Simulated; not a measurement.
# NiI2: Hubbard U from linear response, part 2 of 2

Wanted: U for Ni in NiI2 without fitting to experiment, with its cost and its spread between recipes.

functionals named at each step; plane waves, U on orthogonalised atomic orbitals unless named otherwise, collinear spin, no spin–orbit coupling.

So far, computed U (eV): step 5 (PBE, one cell) 5.45; step 6 (PBE, q-mesh 2×2×1) 5.60.

The database entry behind the starting cell differs from later determinations by our own check (an axis about 0.9 % short against later determinations), so it need not match the best structure at ambient conditions.

## 7. PBE, shifted q-mesh 2×2×1

Level of this step: PBE with U on Ni d by linear response, ortho-atomic projectors.

A mesh of wavevectors stands for a supercell in which the shifted site is farther from its images; shifted off q = 0, it leaves out the wavevector at which all images move together.

input.yaml

```yaml
crystal:
  lattice:
    - [1.946, 1.123523624, 6.544666667]
    - [-1.946, 1.123523624, 6.544666667]
    - [0.0, -4.494094496, 13.089333334]
  atoms:
    - { symbol: Ni, position: [0.0, 0.0, 0.0], spin: 1.7 }
    - { symbol: Ni, position: [0.0, 0.0, 0.5], spin: -1.7 }
    - { symbol: I, position: [0.25, 0.25, 0.125] }
    - { symbol: I, position: [0.25, 0.25, 0.625] }
    - { symbol: I, position: [0.75, 0.75, 0.375] }
    - { symbol: I, position: [0.75, 0.75, 0.875] }
magnetization:
  spin_polarized: true
kpoints:
  mp_grid: { grid: [8, 8, 4] }
hamiltonian:
  xc: pbe
  hubbard:
    sites: [{ species: Ni, l: d, u_eff: linear-response }]
    projectors: ortho-atomic
    lr: { qmesh: [2, 2, 1], qmesh_shift: [0.5, 0.5, 0.5] }
scf:
  occupations: { method: fermi_dirac, width: 0.05 }
output:
  eigenvalues: true
```

Run with:

```
dft run input.yaml --threads 4 --pin off --max-ram 8192MiB --backend cpu --events-out ev --progress --plain --runs-dir out
```

Numbers of over 12 decimals in the logs are rounded to 6 here.

Log:

```text
Engine: dft, aarch64-unknown-linux-gnu
Pseudopotentials: kind: paw
Pseudopotential: Ni, paw, valence charge 18, recommended cutoff 420 eV (normal), Ni.paw
Pseudopotential: I, paw, valence charge 17, recommended cutoff 420 eV (normal), I.paw
Functional definition: PBE
  parameter kappa = 0.804
  parameter beta = 0.066725
  exchange = pbe_x(kappa = kappa, mu = beta*pi^2/3)
  correlation = pbe_c(beta = beta)
davidson cushion auto → off  (block headroom 13 ≥ Hubbard manifold empty extent 2; pin scf.eigensolver.cushion to override)
[...]
NSCF: frozen V_eff on 78 k-points
NSCF: frozen V_eff on 288 k-points
DFPT response loops at q = (0.25, 0.25, -0.5) (fractional): preconditioner auto → Kerker (q_TF=auto, 2.510 Å⁻¹) (partly filled bands, converged f_vac=0.060); β = 1.00, the filter's whole step (`scf.mixing.beta` (0.30) is not read by the response loops under this deck's `scf.mixing.preconditioner`; to damp them name `kerker` or `kerker_dos`, under which they read `scf.mixing.beta`, and type it under 1.00, their step now; both keys bind the ground state too); Broyden in place of MSR1
NSCF: frozen V_eff on 272 k-points
DFPT response loops at q = (0.25, -0.25, -0.5) (fractional): mixed as the last ones told, above
```

Run time: 9.4 min. Hardware: 4 threads of Arm Neoverse V2, shared host; peak memory 5.6 GiB.

The run was stopped unfinished when the time set aside for it ran out, so what it printed is not taken as a result.

## 8. PBE, one cell, self-consistent

The one-shot value comes from a state without U, which may be far from the corrected one. Cycling feeds each U back until it stands.

Changes to input.yaml since step 7:

```diff
@@ -15,3 +15,3 @@
 kpoints:
-  mp_grid: { grid: [8, 8, 4] }
+  mp_grid: { grid: [5, 5, 3] }
 hamiltonian:
@@ -19,5 +19,5 @@
   hubbard:
-    sites: [{ species: Ni, l: d, u_eff: linear-response }]
+    sites: [{ species: Ni, l: d, u_eff: self-consistent }]
     projectors: ortho-atomic
-    lr: { qmesh: [2, 2, 1], qmesh_shift: [0.5, 0.5, 0.5] }
+    lr: { max_cycles: 12 }
 scf:
```

Log:

```text
[...]
LR-U cycle 1: input U_eff = [0.000, 0.000] eV
Crystal: 6 atoms, lattice volume = 171.709 Å³
Basis set: ecut = 420 eV, 3379 PW (Γ)
Bands: 65, of which v1, the nominal top of the filled ones, is band 52 counted from 1 (51 counted from 0)
Symmetry: 4 space group operations
[...]
k-points: 24 of 75
[...]
Starting moments: Σ|m| = 3.4 μB on 2 of 6 sites
[...]
k-point 0 ↑: bands = [... 48 lower, 7.8190, 7.8402, 7.9962, 7.9993, 9.5636, 9.5873, 11.6963, 12.0190, ... 9 higher]
  k-point 1 ↑: bands = [... 48 lower, 7.1450, 7.5830, 7.7224, 7.8619, 9.4373, 9.5216, 12.0587, 12.8139, ... 9 higher]
  k-point 2 ↑: bands = [... 48 lower, 6.7118, 7.4193, 7.5826, 7.7215, 9.2767, 9.5556, 12.2975, 12.7562, ... 9 higher]
  k-point 23 ↓: bands = [... 48 lower, 6.7860, 6.9179, 7.2401, 7.6524, 9.2659, 9.5751, 11.9264, 12.4654, ... 9 higher]
Occupation matrices written to <dir>
[key lines of the parts left out:]
SCF converged after 22 iterations
Magnetization: 0.0000 μB (52.0000 up, 52.0000 down)
Free energy (F): -41728.958273 eV
Fermi energy:    8.666887 eV
```

It took 2.2 min on 4 threads; peak memory 2.4 GiB.

U by cycle:

| cycle | U put in (eV) | largest change (eV) |
| --- | --- | --- |
| 1 | 0 | 5.4 |
| 2 | 5.45 | 0.40 |
| 3 | 5.05 | 0.037 |
| 4 | 5.08 | 0.0047 |

The response of each shell:

| site | electrons | χ₀ (1/eV) | χ (1/eV) | U (eV) |
| --- | --- | --- | --- | --- |
| Ni1 | 8.542 | -0.2773 | -0.1151 | 5.08 |
| Ni2 | 8.542 | -0.2773 | -0.1151 | 5.08 |

For Ni1 the on-site elements alone give 1/χ₀ − 1/χ = 5.08 eV, the inverses of the full matrices 5.08 eV, and the program reports 5.08 eV. The state, moments and gap printed next belong to the closing SCF at this U.

Read from the output:

```yaml
magnetization: 0 μB
final_state: antiferromagnetic
largest_moment: 1.476 μB
```

U on Ni is 5.08 eV here against 5.45 eV (-7 %) in the run that differs in self-consistency alone (PBE, one cell), at 1.5 times its CPU time. Both come from one cell, whose images are shifted too.

## 9. Side by side

3 further runs (PBE, q-mesh 2×2×1, with V, PBE, q-mesh 2×2×1, with ligand U and PBE, q-mesh 2×2×1) did not converge, ran out of time or were refused, and are not shown.

| run | k-mesh | state of the response | U(Ni) (eV) | largest moment at that U (μB) | CPU time |
| --- | --- | --- | --- | --- | --- |
| PBE | 8×8×4 | - | 0 | 1.25 | 83 s |
| PBE, one cell | 5×5×3 | chosen order | 5.45 | 1.49 | 5.8 min |
| PBE, q-mesh 2×2×1 | 6×6×3 | chosen order | 5.60 | 1.50 | 26 min |
| PBE, one cell, self-consistent | 5×5×3 | chosen order | 5.08 | 1.48 | 8.8 min |

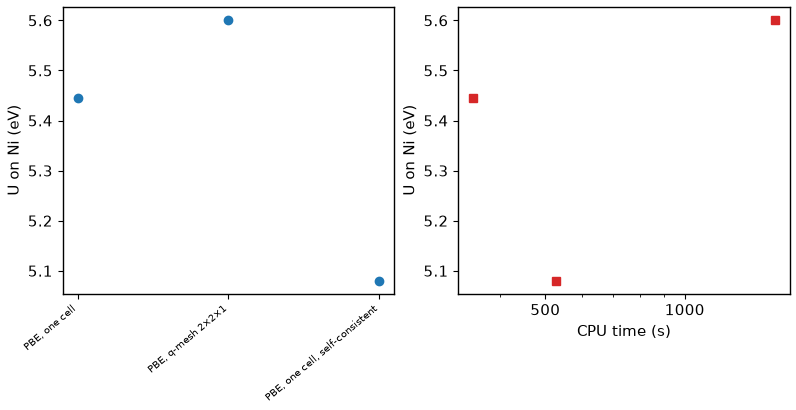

Computed U by run, and against cost.

## 10. What came out

```
U(Ni), one-shot value on the finest mesh : 5.60 eV
U(Ni), self-consistent (one cell)        : 5.08 eV
range of U(Ni) over these recipes        : 5.08 to 5.60 eV
```

In words: Linear response puts U for Ni in NiI2 at 5.6 eV (PBE, q-mesh 2×2×1), and the recipes tried spread from 5.1 to 5.6 eV. The cheapest one-shot value (PBE, one cell) is 5.45 eV and that on the finest mesh (PBE, q-mesh 2×2×1) 5.60 eV, -3 % apart, at 4.5 times the CPU time. Iterating U to self-consistency took 4 cycles and ends at 5.08 eV, against 5.45 eV in one shot on the same sampling. The magnetic states on which the responses were measured: chosen order; 2 starts finished among the 2 run to choose the order.

1 further run of the session is left out of this account and of its counts and ranges: runs hit by known faults of a program or its files, repeats, responses too ill-conditioned to give a U, cells squeezed past sense, harmless faults, or fits whose shells could not be counted again from the structure.

[Logs and program files are shortened in this print: banners, set-up blocks, solver, clock and traceback lines can be left out without a mark of their own.]

[Logs are printed without paths, hosts, clocks, repeated set-up lines and the standing remarks that a program may print on its own settings, such as how far it seeks lower states.]

[Hosts, paths, dates, database ids (printed as entryN), source tags and the programs' standing remarks are cut or masked in the printed files.]

[Where a cell is said to come from a database of computed structures, the database is the Materials Project.]
